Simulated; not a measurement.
## Hf2AgSi2O8 (charge +1): single-point calculation

The run: single-point calculation of Hf2AgSi2O8 (defect cell, 13 atoms in the cell, total charge +1). Method and program: DFT PBE, scalar-relativistic, plane waves, PAW, PAW set soft_1, no spin polarisation.

The structure derives from an entry of the Crystallography Open Database. Figures and captions count atoms from 1; the log counts them from 0 in places.

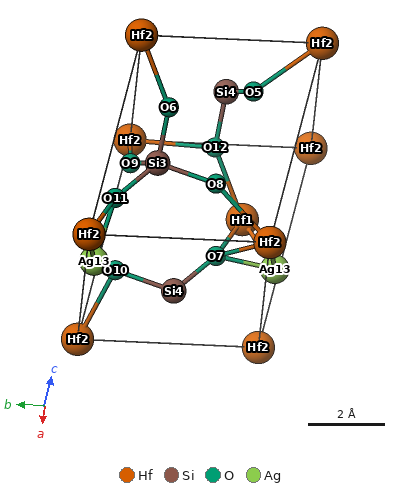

Figure 1. The structure (ball-and-stick view of the cell of the calculation, seen at an oblique angle; atoms are numbered from 1 in the order of the input).

## Input file
```yaml
crystal:
  lattice:
    - [-3.3230723357, 3.3230723357, 3.0075859713]
    - [3.3230723357, -3.3230723357, 3.0075859713]
    - [3.3230723357, 3.3230723357, -3.0075859713]
  atoms:
    - { symbol: Hf, position: [0.75, 0.25, 0.5] }
    - { symbol: Hf, position: [0.0, 0.0, 0.0] }
    - { symbol: Si, position: [0.25, 0.75, 0.5] }
    - { symbol: Si, position: [0.5, 0.5, 0.0] }
    - { symbol: O, position: [0.1347404873, 0.3189281605, 0.8158123268] }
    - { symbol: O, position: [0.0689281605, 0.7531158337, 0.6841876732] }
    - { symbol: O, position: [0.5031158337, 0.3189281605, 0.1841876732] }
    - { symbol: O, position: [0.0689281605, 0.3847404873, 0.3158123268] }
    - { symbol: O, position: [0.6152595127, 0.9310718395, 0.6841876732] }
    - { symbol: O, position: [0.6810718395, 0.8652595127, 0.1841876732] }
    - { symbol: O, position: [0.2468841663, 0.9310718395, 0.3158123268] }
    - { symbol: O, position: [0.6810718395, 0.4968841663, 0.8158123268] }
    - { symbol: Ag, position: [-0.6237141026, -0.0316632249, -0.9341876732] }
total_charge: 1
basis:
  ecutwfc: 420
kpoints:
  mp_grid: { grid: [4, 4, 4] }
hamiltonian:
  xc: pbe
  pseudopotentials: { kind: paw, paw: { folder: soft_1 } }
scf:
  occupations: { method: gaussian, width: 0.05 }
output:
  forces: true
  stress: true
  eigenvalues: true
  write_density: true
  write_potential: true
  elf: true
  volumetric_format: npy
```

Launched with:
```bash
dft run input.yaml --threads 4 --pin off --max-ram 8192MiB --backend cpu --events-out ev --progress --plain --runs-dir out
```

## What the program printed
```
Engine: dft, x86_64-unknown-linux-gnu
Pseudopotentials: kind: paw
Pseudopotential: Hf, paw, valence charge 26, recommended cutoff 420 eV (normal), [file]
Pseudopotential: Si, paw, valence charge 4, recommended cutoff 420 eV (normal), [file]
Pseudopotential: O, paw, valence charge 6, recommended cutoff 420 eV (normal), [file]
Pseudopotential: Ag, paw, valence charge 19, recommended cutoff 420 eV (normal), [file]
Functional definition: PBE
  parameter kappa = 0.804
  parameter beta = 0.06672455060314922
  exchange = pbe_x(kappa = kappa, mu = beta*pi^2/3)
  correlation = pbe_c(beta = beta)
Crystal: 13 atoms, lattice volume = 132.849 Å³
Basis set: ecut = 420 eV, 2547 PW (Γ), exchange–correlation on 80×80×80 points (8 copies of the dense FFT grid, shifted against one another)
Bands: 76, of which v1, the nominal top of the filled ones, is band 63 counted from 1 (62 counted from 0)
Symmetry: 1 space group operations
Space group: P1 (ITA 1), of the structure as read, at distance tolerance 5.1e-5 Å
k-points: 36 of 64 (time reversal used)
Non-local potential: Hf, projectors of the file, l = 0: 3, l = 1: 2, l = 2: 2, l = 3: 3
Non-local potential: Si, projectors of the file, l = 0: 2, l = 1: 2, l = 2: 1
Non-local potential: O, projectors of the file, l = 0: 2, l = 1: 2, l = 2: 1
Non-local potential: Ag, projectors of the file, l = 0: 3, l = 1: 2, l = 2: 2, l = 3: 1
PAW form: soft (Blöchl's): semilocal exchange-correlation on the pseudo side does not see the compensation charge
PAW one-centre angular grid: Hf, 590 points (default); XC on 64 Gauss nodes
PAW one-centre angular grid: Si, 110 points (default); XC on 64 Gauss nodes
PAW one-centre angular grid: O, 110 points (default); XC on 64 Gauss nodes
PAW one-centre angular grid: Ag, 590 points (default); XC on 64 Gauss nodes
Initial density: superposition of atomic densities (chi_scale 0.1, normalization cell, long waves kept (reshape's long-wave potential 0.04 eV rms))
Initial wavefunctions: pseudopotential atomic-orbital guess
Functional: x = pbe(κ = 0.804, μ = 0.2195149727645171), c = pbe(β = 0.06672455060314922)
SCF iter   1: F=—  HF=-44877.773249 eV  |F-HF|=—  |Δ(HF+E_count)|=         —  Δρ=1.50e-1  dr2=5.28e1  ethr=3.10e-3  ⟨swp⟩=5.8  Hψ=10397  notcnv=0  defer=2
preconditioner: auto → Resta (q_TF=auto, 2.704 Å⁻¹)  ε∞=5.1  [insulator: Δε(μ)=1.570 eV  Ē_g=15.995 eV  σ=0.050 eV  W_gap=1.00  n_scr=46 (ndim 8)  ℏωp=32.5 eV  f_vac=0.000  D(μ)=0.00/eV (n_scr^D=0)  ε∞_Penn≈5.1]
SCF iter   2: F=—  HF=-44866.063847 eV  |F-HF|=—  |Δ(HF+E_count)|=    1.17e1  Δρ=6.87e-2  dr2=1.32e1  ethr=3.10e-3  ⟨swp⟩=3.0  Hψ=5900  notcnv=0  defer=218
SCF iter   3: F=—  HF=-44862.584906 eV  |F-HF|=—  |Δ(HF+E_count)|=    3.48e0  Δρ=2.61e-2  dr2=1.62e0  ethr=3.10e-3  ⟨swp⟩=4.0  Hψ=5602  notcnv=0  defer=208
SCF iter   4: F=—  HF=-44861.740173 eV  |F-HF|=—  |Δ(HF+E_count)|=   8.45e-1  Δρ=1.66e-2  dr2=3.57e-1  ethr=1.29e-3  ⟨swp⟩=3.3  Hψ=5880  notcnv=0  defer=187
SCF iter   5: F=—  HF=-44861.761330 eV  |F-HF|=—  |Δ(HF+E_count)|=   2.12e-2  Δρ=6.46e-3  dr2=4.13e-2  ethr=2.83e-4  ⟨swp⟩=3.8  Hψ=5380  notcnv=0  defer=187
SCF iter   6: F=—  HF=-44861.753476 eV  |F-HF|=—  |Δ(HF+E_count)|=   7.85e-3  Δρ=1.39e-3  dr2=2.69e-3  ethr=3.28e-5  ⟨swp⟩=2.0  Hψ=5065  notcnv=0  defer=188
SCF iter   7: F=—  HF=-44861.754726 eV  |F-HF|=—  |Δ(HF+E_count)|=   1.25e-3  Δρ=5.50e-4  dr2=5.67e-4  ethr=2.13e-6  ⟨swp⟩=2.0  Hψ=4861  notcnv=0  defer=188
SCF iter   8: F=—  HF=-44861.755166 eV  |F-HF|=—  |Δ(HF+E_count)|=   4.40e-4  Δρ=2.68e-4  dr2=8.58e-5  ethr=4.50e-7  ⟨swp⟩=2.0  Hψ=4780  notcnv=0  defer=188
SCF iter   9: F=—  HF=-44861.755114 eV  |F-HF|=—  |Δ(HF+E_count)|=   5.27e-5  Δρ=9.24e-5  dr2=1.01e-5  ethr=6.81e-8  ⟨swp⟩=2.8  Hψ=4958  notcnv=0  defer=188
SCF iter  10: F=—  HF=-44861.755069 eV  |F-HF|=—  |Δ(HF+E_count)|=   4.50e-5  Δρ=3.79e-5  dr2=2.05e-6  ethr=7.99e-9  ⟨swp⟩=2.0  Hψ=4780  notcnv=0  defer=188
SCF iter  11: F=—  HF=-44861.755071 eV  |F-HF|=—  |Δ(HF+E_count)|=   2.07e-6  Δρ=2.05e-5  dr2=5.55e-7  ethr=1.62e-9  ⟨swp⟩=2.0  Hψ=4780  notcnv=0  defer=188
SCF iter  12: F=-44861.755071 eV  HF=-44861.755071 eV  |F-HF|=6.58e-9  |Δ(HF+E_count)|=   3.90e-7  Δρ=4.18e-6  dr2=2.26e-8  ethr=7.94e-11  ⟨swp⟩=15.7  Hψ=24758  notcnv=0
SCF 1 converged in 12 iterations: F = -44861.755071 eV  dr2 = 2.26e-8
  greatest PAW one-centre occupation: 1.001 electrons in one spin orbital (limit 2), on the Ag atom at site 12 (counted from 0), in its partial waves of l = 0
```

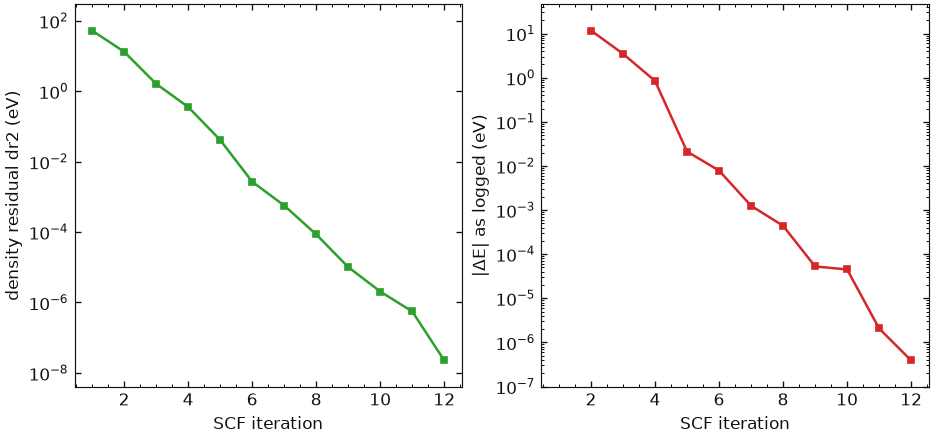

Figure 2. Convergence of the self-consistent field: density residual dr2 and size of the energy change against the SCF iteration. The residual falls at every step.

```
SCF converged after 12 iterations
Free energy (F): -44861.755071 eV
Harris-Foulkes:  -44861.755071 eV  (|F-HF|=6.58e-9)
Internal energy: -44861.755071 eV  (E = F + TS)
E sigma→0 (E₀):  -44861.755071 eV
Fermi energy:    15.260345 eV
--- Per-component energies (eV) ---
  E_band       = -387.230550
  E_kinetic    = 2758.531779
  E_local      = -21986.599082  (includes V_loc(G=0)·N_el)
  E_nonlocal   = 631.895708
  E_hartree    = 10372.265180
  E_xc         = -1382.113241
  E_vxc        = -1544.268380  (∫ρ·V_xc dr)
  E_paw        = -21691.443368  (= ΣΔE_a)
  E_vpaw       = -991.319492  (= ΣTr[D̂ρ^β])
  E_aug_tail   = 0.006935  (compensation charges beyond the density's cutoff)
  E_ewald      = -13564.298984
  E_smearing   = -0.000000  (= −TS)
  E_closure    = -0.000000  (closes the sum)
  E_deformation_potential = 21.195027  (in the stress; not in F)
  Σ components = -44861.755071   (vs F -44861.755071, Δ=0.00e0)
--- Forces (eV/Å), atoms counted from 1 ---
  atom   1  Hf     5.65456105     8.13784324     2.86732354
  atom   2  Hf     7.16814108    -9.63198799    -5.00307133
  atom   3  Si    -1.30067596     0.09724060    -0.10756289
  atom   4  Si    -0.80213231    -0.48980009     0.57899007
  atom   5  O     -0.13366085     0.51491196     0.13312670
  atom   6  O     -3.27128424    -5.02246219    -1.46542414
  atom   7  O     15.95261239    -4.48549149    15.41185056
  atom   8  O      0.17771257    -0.15821649    -0.08047174
  atom   9  O     -0.21150814    -0.37583838    -0.06684695
  atom  10  O     -1.55841368     2.85376979     0.22982701
  atom  11  O      7.46634278     3.35362995    -8.38099694
  atom  12  O      0.22382001     0.17379734     0.01921553
  atom  13  Ag   -29.36546414     5.03258936    -4.13598112
  max |Σ_I F_I| component: 5.06e-5 eV/Å
--- Stress (GPa, compression-positive) ---
       68.048836      -0.412296       8.164711
       -0.412296      64.960010       5.009339
        8.164711       5.009336      52.633378
  P = ⅓ Tr σ = 61.8807 GPa (618.807 kbar)
--- Band table (eV; the first three rows and the last of 36) ---
  k-point 0: bands = ["-79.5889", "-48.7030", "-48.5600", "-43.6181", "-43.3635", "-42.9516", "-17.7931", "-17.5888", "-17.3441", "-17.3214", "-17.2429", "-17.1864", "-8.1334", "-7.4473", "-6.6010", "-6.4304", "-5.2060", "-5.1653", "-4.9004", "-4.8424", "1.4667", "1.4740", "1.4840", "1.5375", "1.5478", "1.5945", "1.5972", "1.6031", "1.6093", "1.6306", "1.6513", "1.6560", "1.6922", "1.6948", "3.1062", "3.7653", "4.1406", "4.7516", "5.1796", "5.7800", "5.9238", "6.1589", "6.5162", "7.3288", "7.4938", "8.0466", "8.2839", "8.3558", "8.8451", "9.0199", "9.2690", "9.8708", "9.9458", "10.0044", "10.5992", "10.8723", "10.9347", "11.1057", "11.2197", "11.4632", "11.7829", "12.4980", "13.6020", "16.9391", "17.2338", "18.0135", "18.1166", "18.2768", "18.7472", "18.8204", "19.0287", "19.1190", "19.6062", "20.4872", "21.1267", "21.1478"]
  k-point 1: bands = ["-79.5890", "-48.7033", "-48.5598", "-43.6179", "-43.3634", "-42.9516", "-17.7949", "-17.5907", "-17.3614", "-17.3225", "-17.2315", "-17.1844", "-8.0144", "-7.3907", "-6.6042", "-6.4416", "-5.3505", "-5.2148", "-4.9424", "-4.8939", "1.4523", "1.4702", "1.4832", "1.5277", "1.5444", "1.5874", "1.5963", "1.6015", "1.6067", "1.6264", "1.6494", "1.6535", "1.6908", "1.6938", "3.3119", "3.7972", "4.4584", "4.7639", "5.2217", "5.6373", "6.0918", "6.5104", "6.6941", "7.3309", "7.5161", "7.8642", "8.1025", "8.5400", "8.7460", "8.8510", "9.2483", "9.5982", "9.8792", "9.9841", "10.5648", "10.6264", "10.9526", "11.0159", "11.1016", "11.1752", "11.7361", "12.2557", "13.4596", "17.0985", "17.4994", "17.8147", "18.0533", "18.2974", "18.6661", "18.7680", "19.2458", "19.4176", "20.3185", "20.9115", "21.1535", "21.1976"]
  k-point 2: bands = ["-79.5891", "-48.7036", "-48.5596", "-43.6177", "-43.3633", "-42.9517", "-17.7967", "-17.5926", "-17.3758", "-17.3242", "-17.2226", "-17.1821", "-7.8949", "-7.2933", "-6.6490", "-6.4403", "-5.5101", "-5.2674", "-4.9873", "-4.9342", "1.4353", "1.4697", "1.4826", "1.5218", "1.5413", "1.5800", "1.5966", "1.5995", "1.6030", "1.6250", "1.6458", "1.6525", "1.6888", "1.6944", "3.4608", "3.8556", "4.7004", "5.1592", "5.2139", "5.5689", "6.2264", "6.6848", "6.7920", "7.0984", "7.4318", "7.8626", "8.3245", "8.4122", "8.6556", "8.9224", "9.2697", "9.3103", "9.5999", "10.0960", "10.1743", "10.4096", "10.8228", "10.9505", "11.0798", "11.2061", "11.6726", "12.0270", "13.2958", "16.9741", "17.6674", "17.9361", "18.0295", "18.2553", "18.4087", "19.0326", "19.5853", "20.2030", "20.3976", "20.7447", "21.0040", "21.5478"]
  k-point 35: bands = ["-79.5890", "-48.7041", "-48.5596", "-43.6171", "-43.3631", "-42.9516", "-17.8387", "-17.5661", "-17.3831", "-17.3356", "-17.2383", "-17.1439", "-7.8891", "-7.3923", "-6.7060", "-6.5032", "-5.2873", "-5.1347", "-4.9529", "-4.8839", "1.4362", "1.4673", "1.4777", "1.5359", "1.5462", "1.5904", "1.5930", "1.5998", "1.6059", "1.6232", "1.6518", "1.6534", "1.6907", "1.6936", "3.0125", "3.4312", "4.5197", "5.1033", "5.2740", "5.3866", "5.8867", "6.5610", "7.2985", "7.5504", "7.9029", "8.1976", "8.3200", "8.4401", "9.0870", "9.1358", "9.4612", "9.5194", "9.6596", "10.0510", "10.2476", "10.4163", "10.5575", "10.7388", "10.7536", "11.0262", "11.2282", "12.1461", "13.0563", "17.6190", "17.6906", "18.0329", "18.1301", "18.4055", "18.7970", "18.9396", "19.1229", "19.6771", "19.7672", "20.7963", "21.2987", "21.4778"]
```

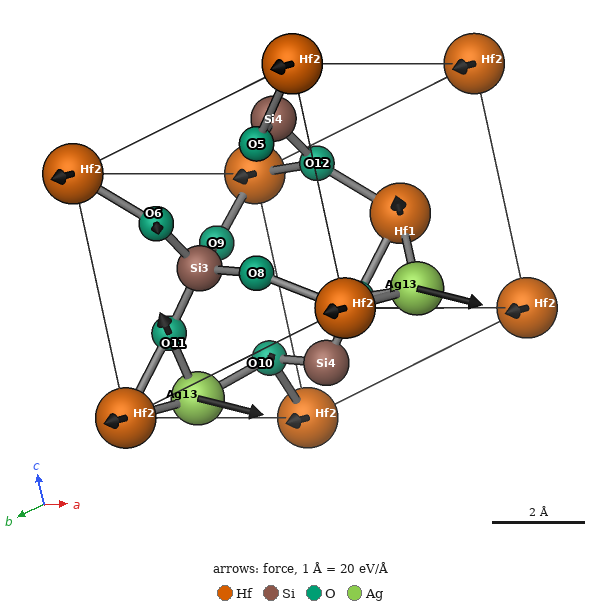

Figure 3. Forces on the atoms as black arrows (ball-and-stick view of the cell of the calculation, seen at an oblique angle; atoms are numbered from 1 in the order of the input); the smallest are left out. The largest act on Ag13 (30.08 eV/Å); O7 (22.63 eV/Å); Hf2 (13.01 eV/Å); O11 (11.71 eV/Å), among others. The geometry is not a stationary point of this energy.

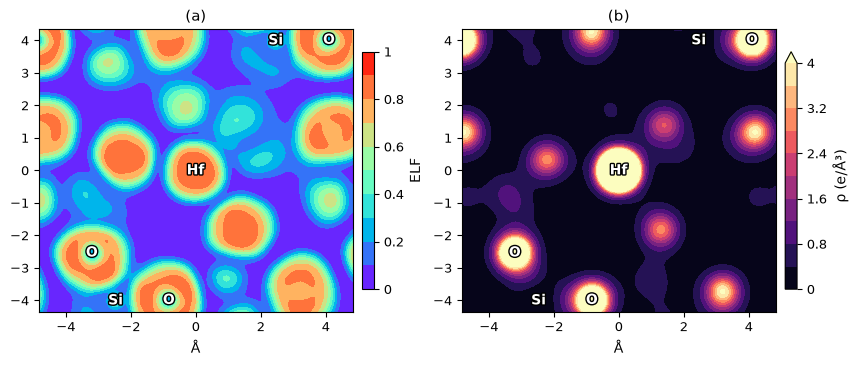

Figure 4. (a) electron localisation function; (b) valence electron density on the (111) plane of the calculation cell. The section cuts through Hf, Si and O sites. Si–O (1.64 Å): the density is about 1.2 e/Å³ at the midpoint; the ELF peaks at about 0.85 between the atoms, which marks a polar covalent bond. Away from the nuclei the density in this plane falls to 0.02 e/Å³ at its lowest. The strong features right at Hf lie inside the PAW spheres (semicore, d or f shells) and say nothing about bonding. The fields are those of the smooth PAW valence density.

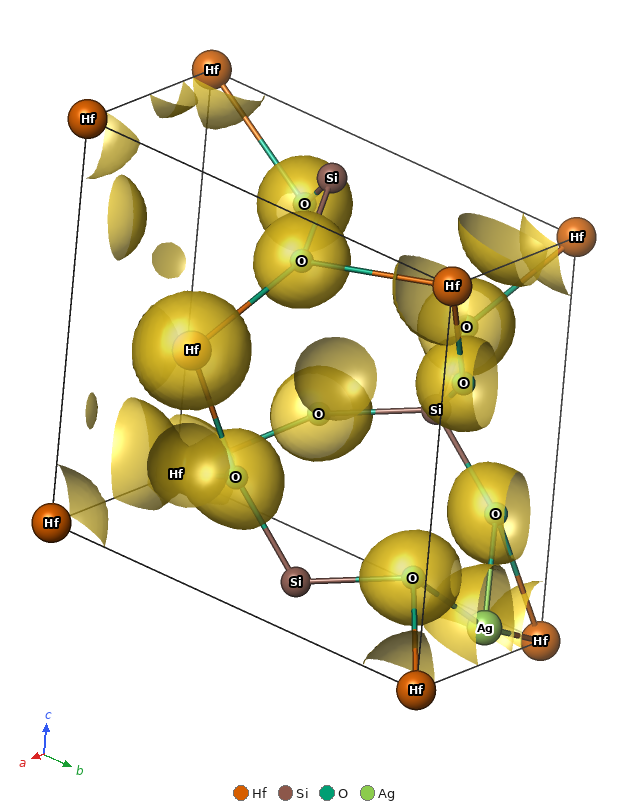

Figure 5. Isosurface of the valence electron density at 1.5 e/Å³ (yellow), seen slightly off an axis. Sticks mark near contacts. The outline is the calculation cell. At this value the density breaks into separate islands; it holds about 70 % of the electrons treated as valence (semicore included). It is pinched off along the Si–O (1.64 Å), Hf–Ag (2.12 Å) and Hf–O (2.14 Å) contacts. On the grid the lowest density along these lines, outside the cores, is 2.1 e/Å³ (Ag–O, 1.61 Å), 1 e/Å³ (Si–O, 1.64 Å), 1.1 e/Å³ (Hf–Ag, 2.12 Å) and 0.6 e/Å³ (Hf–O, 2.14 Å).

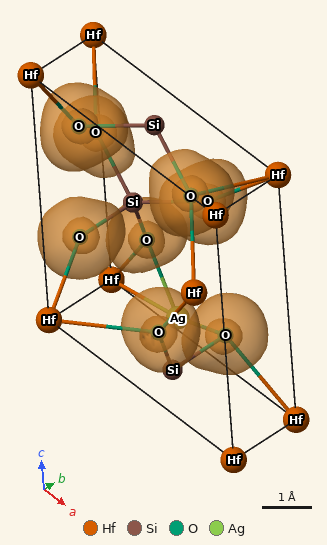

Figure 6. Isosurface of the ELF at 0.7 (orange), seen slightly off an axis. Core shells and regions of very low density are left out. Sticks mark near contacts. The outline is the calculation cell. Values along the shortest contacts: Ag–O (1.61 Å): the ELF peaks at about 0.70 in the valence shell of O, 0.4 Å from its nucleus, and drops to about 0.25 between the two atoms. Si–O (1.64 Å): the ELF peaks at about 0.85 between the atoms, which marks a polar covalent bond.

## Key numbers

```csv
quantity,value
outcome,converged
electrons treated,126
free energy,−44861.7551 eV
Fermi energy,15.260 eV
gap on the k-point mesh,3.32 eV
pressure,61.88 GPa
largest force (length of the vector),30.079 eV/Å
hardware,"4 threads of Intel Xeon (Sapphire Rapids), 32 GiB of memory available, shared host"
wall time,10 s (CPU time 40 s)
peak memory,0.75 GiB
```

## Remarks

Spin–orbit coupling is left out, which matters for Hf.
